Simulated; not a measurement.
## Charge state 0 of C_Ga in GaN (P6_3mc)

Aim: the structure, spin and electronic states of C_Ga in GaN (P6_3mc) with charge 0. The model is a cell of 72 host atoms with 1 Ga taken out and 1 C put in.

Main program and level: unnamed code; plane-wave PAW DFT, r2SCAN; relaxation and single points of a defect supercell.

**1. The starting structure**

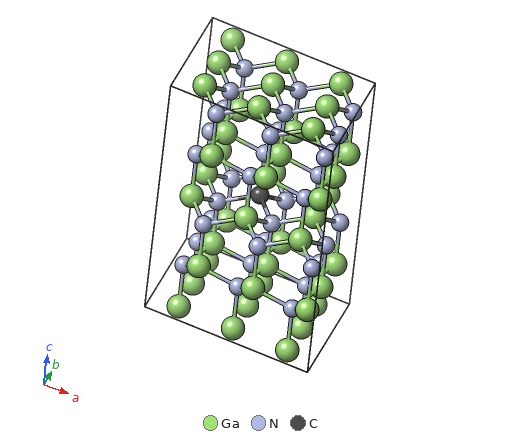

The cell as given, from a free direction (gallium green, nitrogen light blue, carbon dark grey). Some periodic images of atoms are drawn too.

The cell holds 72 atoms: 35 Ga, 36 N and 1 C. Cell: a = 9.550 Å, b = 9.550 Å, c = 10.368 Å, α = 90.0°, β = 90.0°, γ = 120.0°. It derives from GaN (space group P6_3mc). Nearest the centre at fractional (0.444, 0.556, 0.500): C34 at 0.00 Å, N11 at 1.95 Å, N43 at 1.95 Å, N35 at 1.95 Å, N40 at 1.95 Å, Ga9 at 3.18 Å, Ga13 at 3.18 Å, Ga41 at 3.18 Å.

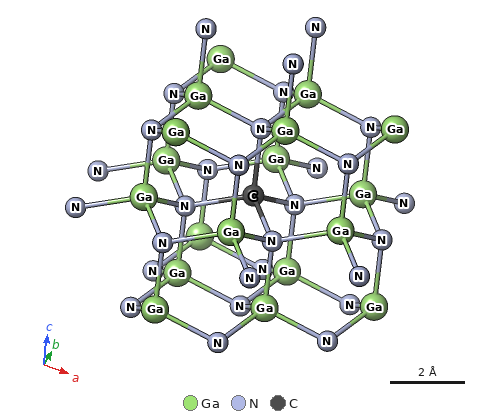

The atoms within 5 Å of the centre.

Coordinates:

```xyz
72
Lattice="9.5498 0.0000 0.0000 -4.7749 8.2704 0.0000 0.0000 0.0000 10.3677" Properties=species:S:1:pos:R:3 pbc="T T T"
Ga    1.5916    0.9189    2.5873
Ga    0.0000    1.8379    5.1792
N     1.5916    0.9189    4.5405
N     0.0000    1.8379    1.9486
Ga    1.5916    0.9189    7.7711
Ga    0.0000    1.8379   10.3630
N     1.5916    0.9189    9.7243
N     0.0000    1.8379    7.1324
Ga    0.0000    3.6757    2.5873
Ga   -1.5916    4.5947    5.1792
N     0.0000    3.6757    4.5405
N    -1.5916    4.5947    1.9486
Ga    0.0000    3.6757    7.7711
Ga   -1.5916    4.5947   10.3630
N     0.0000    3.6757    9.7243
N    -1.5916    4.5947    7.1324
Ga   -1.5916    6.4325    2.5873
Ga   -3.1833    7.3515    5.1792
N    -1.5916    6.4325    4.5405
N    -3.1833    7.3515    1.9486
Ga   -1.5916    6.4325    7.7711
Ga   -3.1833    7.3515   10.3630
N    -1.5916    6.4325    9.7243
N    -3.1833    7.3515    7.1324
Ga    4.7749    0.9189    2.5873
Ga    3.1833    1.8379    5.1792
N     4.7749    0.9189    4.5405
N     3.1833    1.8379    1.9486
Ga    4.7749    0.9189    7.7711
Ga    3.1833    1.8379   10.3630
N     4.7749    0.9189    9.7243
N     3.1833    1.8379    7.1324
Ga    3.1833    3.6757    2.5873
C     1.5916    4.5947    5.1792
N     3.1833    3.6757    4.5405
N     1.5916    4.5947    1.9486
Ga    3.1833    3.6757    7.7711
Ga    1.5916    4.5947   10.3630
N     3.1833    3.6757    9.7243
N     1.5916    4.5947    7.1324
Ga    1.5916    6.4325    2.5873
Ga    0.0000    7.3515    5.1792
N     1.5916    6.4325    4.5405
N     0.0000    7.3515    1.9486
Ga    1.5916    6.4325    7.7711
Ga    0.0000    7.3515   10.3630
N     1.5916    6.4325    9.7243
N     0.0000    7.3515    7.1324
Ga    7.9582    0.9189    2.5873
Ga    6.3665    1.8379    5.1792
N     7.9582    0.9189    4.5405
N     6.3665    1.8379    1.9486
Ga    7.9582    0.9189    7.7711
Ga    6.3665    1.8379   10.3630
N     7.9582    0.9189    9.7243
N     6.3665    1.8379    7.1324
Ga    6.3665    3.6757    2.5873
Ga    4.7749    4.5947    5.1792
N     6.3665    3.6757    4.5405
N     4.7749    4.5947    1.9486
Ga    6.3665    3.6757    7.7711
Ga    4.7749    4.5947   10.3630
N     6.3665    3.6757    9.7243
N     4.7749    4.5947    7.1324
Ga    4.7749    6.4325    2.5873
Ga    3.1833    7.3515    5.1792
N     4.7749    6.4325    4.5405
N     3.1833    7.3515    1.9486
Ga    4.7749    6.4325    7.7711
Ga    3.1833    7.3515   10.3630
N     4.7749    6.4325    9.7243
N     3.1833    7.3515    7.1324
```

The host's dielectric constants go in as inputs: (5.83, 5.83, 6.02) for the electrons alone, (10.10, 10.10, 11.19) with the ions, computed on the host (DFPT, PBEsol, on the r2SCAN cell), and a cell off the functional's own equilibrium shifts the ionic part.

The cell's shortest repeat is 9.5 Å.

The total moment is held at 1 μB.

**2. Relaxing the atoms, r2SCAN**

Each atom starts 0.05 Å or so off its site in a random direction: a symmetric start keeps its symmetry, and would miss off-centre moves and Jahn–Teller distortions. Forces are taken at one point at (¼, ¼, ¼). The electron count is odd, so at least one spin is unpaired; this run locks the moment at 1 μB.

q0_M1.relax/input.yaml

```yaml
crystal:
  lattice:
    - [9.54981763, 0.0, 0.0]
    - [-4.77490882, 8.27038467, 0.0]
    - [0.0, 0.0, 10.36766323]
  atoms:
    - { symbol: Ga, position: [0.22222222, 0.11111111, 0.24955312] }
    - { symbol: Ga, position: [0.11111111, 0.22222222, 0.49955312] }
    - { symbol: "N", position: [0.22222222, 0.11111111, 0.43794688] }
    - { symbol: "N", position: [0.11111111, 0.22222222, 0.18794688] }
    - { symbol: Ga, position: [0.22222222, 0.11111111, 0.74955312] }
    - { symbol: Ga, position: [0.11111111, 0.22222222, 0.99955312] }
    - { symbol: "N", position: [0.22222222, 0.11111111, 0.93794688] }
    - { symbol: "N", position: [0.11111111, 0.22222222, 0.68794688] }
    - { symbol: Ga, position: [0.22222222, 0.44444444, 0.24955312] }
    - { symbol: Ga, position: [0.11111111, 0.55555556, 0.49955312] }
    - { symbol: "N", position: [0.22222222, 0.44444444, 0.43794688] }
    - { symbol: "N", position: [0.11111111, 0.55555556, 0.18794688] }
    - { symbol: Ga, position: [0.22222222, 0.44444444, 0.74955312] }
    - { symbol: Ga, position: [0.11111111, 0.55555556, 0.99955312] }
    - { symbol: "N", position: [0.22222222, 0.44444444, 0.93794688] }
    - { symbol: "N", position: [0.11111111, 0.55555556, 0.68794688] }
    - { symbol: Ga, position: [0.22222222, 0.77777778, 0.24955312] }
    - { symbol: Ga, position: [0.11111111, 0.88888889, 0.49955312] }
    - { symbol: "N", position: [0.22222222, 0.77777778, 0.43794688] }
    - { symbol: "N", position: [0.11111111, 0.88888889, 0.18794688] }
    - { symbol: Ga, position: [0.22222222, 0.77777778, 0.74955312] }
    - { symbol: Ga, position: [0.11111111, 0.88888889, 0.99955312] }
    - { symbol: "N", position: [0.22222222, 0.77777778, 0.93794688] }
    - { symbol: "N", position: [0.11111111, 0.88888889, 0.68794688] }
    - { symbol: Ga, position: [0.55555556, 0.11111111, 0.24955312] }
    - { symbol: Ga, position: [0.44444444, 0.22222222, 0.49955312] }
    - { symbol: "N", position: [0.55555556, 0.11111111, 0.43794688] }
    - { symbol: "N", position: [0.44444444, 0.22222222, 0.18794688] }
    - { symbol: Ga, position: [0.55555556, 0.11111111, 0.74955312] }
    - { symbol: Ga, position: [0.44444444, 0.22222222, 0.99955312] }
    - { symbol: "N", position: [0.55555556, 0.11111111, 0.93794688] }
    - { symbol: "N", position: [0.44444444, 0.22222222, 0.68794688] }
    - { symbol: Ga, position: [0.55555556, 0.44444444, 0.24955312] }
    - { symbol: C, position: [0.44444444, 0.55555556, 0.49955312] }
    - { symbol: "N", position: [0.55555556, 0.44444444, 0.43794688] }
    - { symbol: "N", position: [0.44444444, 0.55555556, 0.18794688] }
    - { symbol: Ga, position: [0.55555556, 0.44444444, 0.74955312] }
    - { symbol: Ga, position: [0.44444444, 0.55555556, 0.99955312] }
    - { symbol: "N", position: [0.55555556, 0.44444444, 0.93794688] }
    - { symbol: "N", position: [0.44444444, 0.55555556, 0.68794688] }
    - { symbol: Ga, position: [0.55555556, 0.77777778, 0.24955312] }
    - { symbol: Ga, position: [0.44444444, 0.88888889, 0.49955312] }
    - { symbol: "N", position: [0.55555556, 0.77777778, 0.43794688] }
    - { symbol: "N", position: [0.44444444, 0.88888889, 0.18794688] }
    - { symbol: Ga, position: [0.55555556, 0.77777778, 0.74955312] }
    - { symbol: Ga, position: [0.44444444, 0.88888889, 0.99955312] }
    - { symbol: "N", position: [0.55555556, 0.77777778, 0.93794688] }
    - { symbol: "N", position: [0.44444444, 0.88888889, 0.68794688] }
    - { symbol: Ga, position: [0.88888889, 0.11111111, 0.24955312] }
    - { symbol: Ga, position: [0.77777778, 0.22222222, 0.49955312] }
    - { symbol: "N", position: [0.88888889, 0.11111111, 0.43794688] }
    - { symbol: "N", position: [0.77777778, 0.22222222, 0.18794688] }
    - { symbol: Ga, position: [0.88888889, 0.11111111, 0.74955312] }
    - { symbol: Ga, position: [0.77777778, 0.22222222, 0.99955312] }
    - { symbol: "N", position: [0.88888889, 0.11111111, 0.93794688] }
    - { symbol: "N", position: [0.77777778, 0.22222222, 0.68794688] }
    - { symbol: Ga, position: [0.88888889, 0.44444444, 0.24955312] }
    - { symbol: Ga, position: [0.77777778, 0.55555556, 0.49955312] }
    - { symbol: "N", position: [0.88888889, 0.44444444, 0.43794688] }
    - { symbol: "N", position: [0.77777778, 0.55555556, 0.18794688] }
    - { symbol: Ga, position: [0.88888889, 0.44444444, 0.74955312] }
    - { symbol: Ga, position: [0.77777778, 0.55555556, 0.99955312] }
    - { symbol: "N", position: [0.88888889, 0.44444444, 0.93794688] }
    - { symbol: "N", position: [0.77777778, 0.55555556, 0.68794688] }
    - { symbol: Ga, position: [0.88888889, 0.77777778, 0.24955312] }
    - { symbol: Ga, position: [0.77777778, 0.88888889, 0.49955312] }
    - { symbol: "N", position: [0.88888889, 0.77777778, 0.43794688] }
    - { symbol: "N", position: [0.77777778, 0.88888889, 0.18794688] }
    - { symbol: Ga, position: [0.88888889, 0.77777778, 0.74955312] }
    - { symbol: Ga, position: [0.77777778, 0.88888889, 0.99955312] }
    - { symbol: "N", position: [0.88888889, 0.77777778, 0.93794688] }
    - { symbol: "N", position: [0.77777778, 0.88888889, 0.68794688] }
  host:
    repeats: [3, 3, 2]
    atoms:
      - { symbol: Ga, position: [0.66666667, 0.33333333, 0.49910624] }
      - { symbol: Ga, position: [0.33333333, 0.66666667, 0.99910624] }
      - { symbol: "N", position: [0.66666667, 0.33333333, 0.87589376] }
      - { symbol: "N", position: [0.33333333, 0.66666667, 0.37589376] }
basis:
  ecutwfc: 500
  xc_grid: 2
hamiltonian:
  xc: r2scan
  pseudopotentials: { kind: paw, paw: { folder: soft_1 } }
kpoints:
  mp_grid: { grid: [1, 1, 1], shift: [0.25, 0.25, 0.25] }
magnetization:
  spin_polarized: true
  initial_magnetization: 1
  spin_locking: { lock_magnetization: hard }
scf:
  occupations: { method: fixed }
  max_iter: 100
output:
  forces: true
  charged_corrections:
    epsilon: [5.83, 5.83, 6.02]
    static_epsilon: [10.1, 10.1, 11.19]
    defect_position: [0.444444, 0.555556, 0.499553]
relax:
  f_tol: 0.02
  max_steps: 80
  random_displacement: { amplitude: 0.05, seed: 9695 }
checkpoint:
  write: "../q0_M1.relax.run"
  compress: false
  write_wavefunctions: true
  write_every: 100000
```

The run is started by

```sh
$ dft run input.yaml --threads 8 --pin off --max-ram 15073MiB --backend cpu --events-out ev --progress --plain --runs-dir out
```

Numbers of over 12 decimals in the logs are rounded to 6 here.

The log of the run:

```text
[... repeated set-up lines and file paths are left out, and long positions are rounded to six places ...]
Warning: This run holds its total moment fixed (magnetization.spin_locking.lock_magnetization: hard) and mixes its density by anderson or broyden (scf.mixing.algorithm, typed or taken by auto). [...]
Engine: dft, aarch64-unknown-linux-gnu
Pseudopotentials: kind: paw
Pseudopotential: Ga, paw, valence charge 13, recommended cutoff 500 eV (meta_gga), soft_1/Ga.paw
Pseudopotential: N, paw, valence charge 5, recommended cutoff 500 eV (meta_gga), soft_1/N.paw
Pseudopotential: C, paw, valence charge 4, recommended cutoff 500 eV (meta_gga), soft_1/C.paw
Functional definition: r2SCAN
  parameter k0 = 0.174
  parameter k1 = 0.065
  parameter a1 = 4.9479
  exchange = r2scan_x(k0 = k0, k1 = k1, a1 = a1)
  correlation = r2scan_c
Crystal: 72 atoms, lattice volume = 818.845 Å³
Basis set: ecut = 500 eV, 20899 PW (Γ), exchange–correlation on 144×144×160 points (8 copies of the dense FFT grid, shifted against one another)
Bands: 392, of which v1, the nominal top of the filled ones, is band 320 counted from 1 (319 counted from 0)
Symmetry: 1 space group operations
k-points: 1
Non-local potential: Ga, projectors of the file, l = 0: 2, l = 1: 2, l = 2: 3, l = 3: 1
Non-local potential: N, projectors of the file, l = 0: 2, l = 1: 2, l = 2: 1
Non-local potential: C, projectors of the file, l = 0: 2, l = 1: 2, l = 2: 1
PAW form: soft (Blöchl's): semilocal exchange-correlation on the pseudo side does not see the compensation charge
PAW frozen core: Ga, regenerated for the run's functional (the file was generated under x = pbe(κ = 0.804, μ = 0.219515), c = pbe(β = 0.066725))
PAW frozen core: N, regenerated for the run's functional (the file was generated under x = pbe(κ = 0.804, μ = 0.219515), c = pbe(β = 0.066725))
PAW frozen core: C, regenerated for the run's functional (the file was generated under x = pbe(κ = 0.804, μ = 0.219515), c = pbe(β = 0.066725))
PAW one-centre angular grid: Ga, 590 points (default); XC on 160 Gauss nodes
PAW one-centre angular grid: N, 302 points (default); XC on 160 Gauss nodes
PAW one-centre angular grid: C, 302 points (default); XC on 219 of its mesh's 2255 points in the sphere
Initial density: superposition of atomic densities (chi_scale 0.1, normalization cell, long waves kept (reshape's long-wave potential 0.28 eV rms))
Starting moments: Σ|m| = 1 μB on 72 of 72 sites
Initial wavefunctions: pseudopotential atomic-orbital guess
Functional: x = r2scan, c = r2scan; τ floored in thin density (d = 2e-4 eV/Å³)
SCF iter   1: F=—  HF=-146821.601194 eV  |F-HF|=—  |Δ(HF+E_count)|=         —  Δρ=5.94e-2 (↑5.74e-2 ↓5.94e-2)  dr2=1.00e2  dr2_τ=2.57e0  dr2_m=3.14e-2  M=1.000 μB ∫|m|=1.021 μB  β_m=1.20  ethr=3.10e-3  ⟨swp⟩=4.0  Hψ=2050  notcnv=0  defer=136
preconditioner: auto → Resta (q_TF=auto, 2.618 Å⁻¹)  ε∞=4.4  [insulator: Δε(μ)=0.410 eV  Ē_g=17.830 eV  n_scr=236 (ndim 8)  ℏωp=32.8 eV  f_vac=0.000  ε∞_Penn≈4.4]
spin=Collinear: Resta preconditioning applied to the charge; magnetization (m = ρ↑ − ρ↓) channel mixes plain (no charge-response kernel on spin).
SCF iter   2: F=—  HF=-146805.628752 eV  |F-HF|=—  |Δ(HF+E_count)|=    1.60e1  Δρ=3.68e-2 (↑3.68e-2 ↓3.65e-2)  dr2=3.20e1  dr2_τ=1.47e-1  dr2_m=6.34e-2  M=1.000 μB ∫|m|=1.151 μB  β_m=1.20  ethr=3.10e-3  ⟨swp⟩=2.0  Hψ=1496  notcnv=0  defer=137  κ⁻¹=1.0e0(r=1)
SCF iter   3: F=—  HF=-146802.999531 eV  |F-HF|=—  |Δ(HF+E_count)|=    2.63e0  Δρ=1.84e-2 (↑1.78e-2 ↓1.84e-2)  dr2=5.97e0  dr2_τ=3.18e-2  dr2_m=3.08e-2  M=1.000 μB ∫|m|=1.297 μB  β_m=1.20  ethr=3.10e-3  ⟨swp⟩=2.5  Hψ=1084  notcnv=0  defer=137  κ⁻¹=7.8e-2(r=2)
[...]
relax step  10: F+E_penalty+E_count = -146806.82721820 eV  Δ(F+E_penalty+E_count) = -3.005e-3 eV  max|allowed force component| = 3.479e-2 eV/Å  Δτ_max = 0.0232 Å  (8 SCF iters, dr2 threshold 1.03e-6 eV, accepted)
relax step  11: F+E_penalty+E_count = -146806.82762470 eV  Δ(F+E_penalty+E_count) = -4.065e-4 eV  max|allowed force component| = 3.093e-3 eV/Å  Δτ_max = 0.0023 Å  (7 SCF iters, accepted)
NSCF: frozen V_eff on 1 k-points
[...]
SCF 12 converged in 2 iterations: F = -146806.827625 eV  dr2 = 1.01e-8
NSCF: frozen V_eff on 1 k-points
[...]
SCF converged after 2 iterations
Stability not checked: this state was not tested for a lower state beside it, because the mixer in use, unlike msr1, does not test its closes by its own steps (another_mixer; see scf.mixing.algorithm and scf.lower_state_search)
Magnetization: 1.0000 μB (320.0000 up, 319.0000 down)
Absolute magnetization: 1.1997 μB (∫|ρ↑−ρ↓|, with the PAW one-centre terms)
Spin contamination: 0.0090 ħ² per cell (⟨S²⟩ above its minimum at these occupations)
Per-site moments (μB) at R_I (Å): [(-2.95856731067719e-6, 0.801720), (0.00241335, 0.796866), (0.00400728, 0.796866), [... 69 left out ...]
Free energy (F): -146806.827625 eV
Harris-Foulkes:  -146806.827625 eV  (|F-HF|=2.10e-8)
Internal energy: -146806.827625 eV  (E = F + TS)
E sigma→0 (E₀):  -146806.827625 eV
Fermi energy:    11.606642 (↑ 11.606642, ↓ 9.746813) eV
--- Per-component energies (eV) ---
  E_band       = -631.212336
  E_kinetic    = 8615.490796
  E_local      = -50384.040601  (includes V_loc(G=0)·N_el)
  E_nonlocal   = -1802.049298
  E_hartree    = 31775.086619
  E_xc         = -4153.691150
  E_vxc        = -5038.980588  (∫ρ·V_xc dr)
  E_paw        = -75176.981027  (= ΣΔE_a)
  E_vpaw       = -15847.093717  (= ΣTr[D̂ρ^β])
  E_aug_tail   = 0.000866  (compensation charges beyond the density's cutoff)
  E_vtau       = 275.287324  (kinetic-family band-sum trace: ∫τ·v_τ [+ j·A + Jᵃ·Aᵃ] dr)
  E_ewald      = -55656.697436
  E_core_change = -23.946394  (= ΣΔE_core)
  E_smearing   = -0.000000  (= −TS)
  E_closure    = 0.000000  (closes the sum)
  Σ components = -146806.827625   (vs F -146806.827625, Δ=0.00e0)
--- Forces (eV/Å), atoms counted from 1 ---
  atom   1  Ga     0.00034486     0.00096351    -0.00202227
  atom   2  Ga    -0.00083068    -0.00173638    -0.00189396
  [... 6 atoms left out ...]
  atom   9  Ga     0.00135140    -0.00009706    -0.00041739
  [... 1 atom left out ...]
  atom  11  N     -0.00072443    -0.00147074     0.00060427
  [... 1 atom left out ...]
  atom  13  Ga    -0.00032168    -0.00067489     0.00220540
  [... 19 atoms left out ...]
  atom  33  Ga     0.00007367    -0.00020481    -0.00036656
  atom  34  C     -0.00129354     0.00038608    -0.00041743
  atom  35  N     -0.00199401     0.00112681    -0.00031368
  [... 4 atoms left out ...]
  atom  40  N      0.00026812    -0.00088770     0.00110893
  atom  41  Ga     0.00042883    -0.00164061     0.00011940
  [... 1 atom left out ...]
  atom  43  N      0.00110873     0.00253015    -0.00069292
  [... 1 atom left out ...]
  atom  45  Ga     0.00018421     0.00076704     0.00308404
  [... 27 atoms left out ...]
  max |Σ_I F_I| component: 4.24e-3 eV/Å
--- Band table (eV) ---
  k-point 0 ↑: bands = ["-9.1744", "-7.2473", "-7.0639", "-7.0390", [... 384 left out ...] "18.4128", "18.5610", "18.5998", "18.7184"]
  k-point 0 ↓: bands = ["-8.8710", "-7.2424", "-7.0589", "-7.0341", [... 384 left out ...] "18.4268", "18.6402", "18.6657", "18.7783"]
--- Relaxed structure (11 steps of the walk, 11 accepted, 0 SCFs on fresh bases) ---
  F+E_penalty+E_count = -146806.82762470 eV   max|allowed force component| = 3.093e-3 eV/Å
  atoms:
    - { symbol: Ga, position: [0.225310, 0.111675, 0.248847] }
    - { symbol: Ga, position: [0.121686, 0.228275, 0.501740] }
    [... 6 atoms left out ...]
    - { symbol: Ga, position: [0.234288, 0.449660, 0.255823] }
    [... 1 atom left out ...]
    - { symbol: N, position: [0.258396, 0.474259, 0.453755] }
    [... 1 atom left out ...]
    - { symbol: Ga, position: [0.220140, 0.447399, 0.745300] }
    [... 19 atoms left out ...]
    - { symbol: Ga, position: [0.560403, 0.439649, 0.252475] }
    - { symbol: C, position: [0.418887, 0.581227, 0.515160] }
    - { symbol: N, position: [0.568600, 0.431373, 0.431723] }
    [... 4 atoms left out ...]
    - { symbol: N, position: [0.435581, 0.564452, 0.655931] }
    - { symbol: Ga, position: [0.550379, 0.765759, 0.255768] }
    [... 1 atom left out ...]
    - { symbol: N, position: [0.525879, 0.741669, 0.453697] }
    [... 1 atom left out ...]
    - { symbol: Ga, position: [0.552705, 0.779921, 0.745329] }
    [... 27 atoms left out ...]
```

The job ended after 15 min (8 threads of Arm Neoverse N1, shared host; peak memory 4.9 GiB).

Step by step:

| step | energy less that of the first step (eV) | largest force component (eV/Å) |
| --- | --- | --- |
| 1 | 0.0000 | 1.8828 |
| 2 | -1.6651 | 1.0112 |
| 3 | -2.3560 | 0.9158 |
| 4 | -2.9512 | 1.6830 |
| 5 | -3.2104 | 2.4433 |
| 6 | -3.6793 | 1.0451 |
| 7 | -3.8235 | 0.7008 |
| 8 | -3.8847 | 0.0924 |
| 9 | -3.8854 | 0.1285 |
| 10 | -3.8885 | 0.0348 |
| 11 | -3.8889 | 0.0031 |

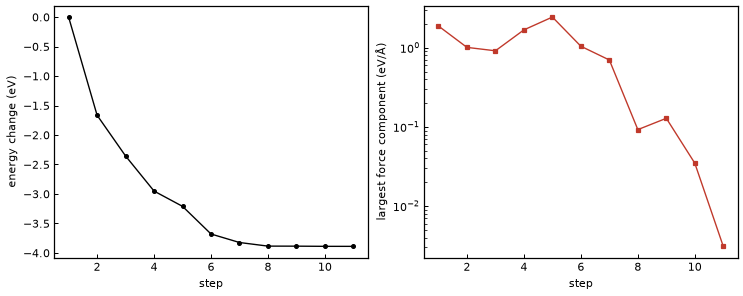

Energy and largest force along the relaxation.

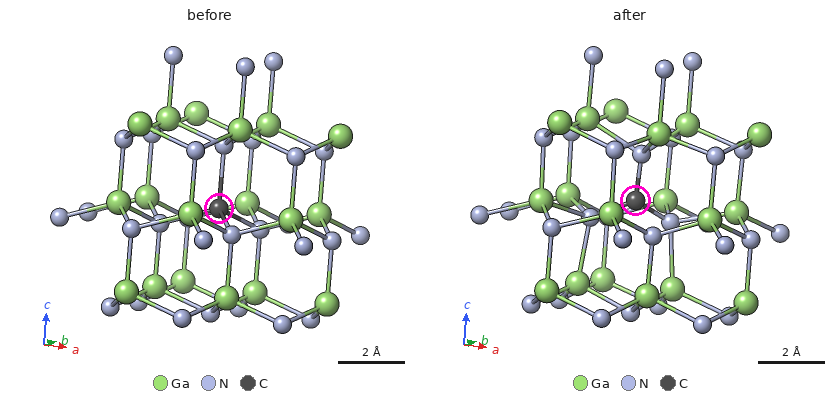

Before and after: the atoms that start within 5 Å of the centre. C34, which moves most, is ringed if it is among them.

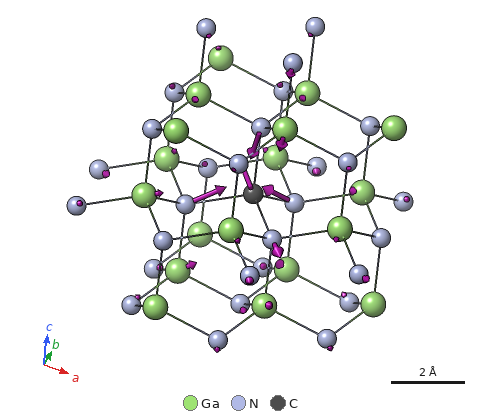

Displacements in the relaxation from the typed sites near the centre, exaggerated, the mean shift taken out; the longest in the cell stands for 0.46 Å.

The atoms that moved most (Å, from the sites as typed, ahead of the random displacement, the mean shift of all atoms taken out):

| atom | dx | dy | dz | length |
| --- | --- | --- | --- | --- |
| C34 | -0.370 | 0.214 | 0.163 | 0.458 |
| N40 | -0.131 | 0.075 | -0.331 | 0.364 |
| N11 | 0.200 | 0.248 | 0.165 | 0.359 |
| N43 | -0.115 | -0.297 | 0.164 | 0.358 |
| N35 | 0.183 | -0.106 | -0.063 | 0.221 |
| Ga37 | -0.041 | 0.024 | -0.164 | 0.170 |
| Ga9 | 0.087 | 0.045 | 0.066 | 0.118 |
| Ga41 | 0.004 | -0.098 | 0.066 | 0.118 |

The largest force component ends at 0.0031 eV/Å, within the tolerance of 0.02 eV/Å. The energy fell by 3.89 eV, counted from the randomly displaced start.

Neighbours of C34 at the end:

| atom | distance (Å) |
| --- | --- |
| N40 | 1.485 |
| N43 | 1.494 |
| N11 | 1.494 |
| N35 | 2.624 |
| Ga42 | 2.821 |
| Ga10 | 2.822 |
| Ga13 | 2.916 |
| Ga45 | 2.916 |

Among the atoms that came to bonding distance: N11–C34 1.49 Å (from 1.95); N40–C34 1.49 Å (from 1.95); N43–C34 1.49 Å (from 1.95).

(Continued in part 2 of 2.)

[Logs are printed without paths, hosts, clocks, repeated set-up lines and the standing remarks that a program may print on its own settings, such as how far it seeks lower states.]

[Hosts, paths, dates, database ids (printed as entryN), source tags and the programs' standing remarks are cut or masked in the printed files.]

[A defect's name tells the site on which it was built; relaxed atoms can leave that site.]

[For some hosts the program warned that the k-mesh of the response run may be too coarse for force constants and the static dielectric constant; such warnings are not shown here.]
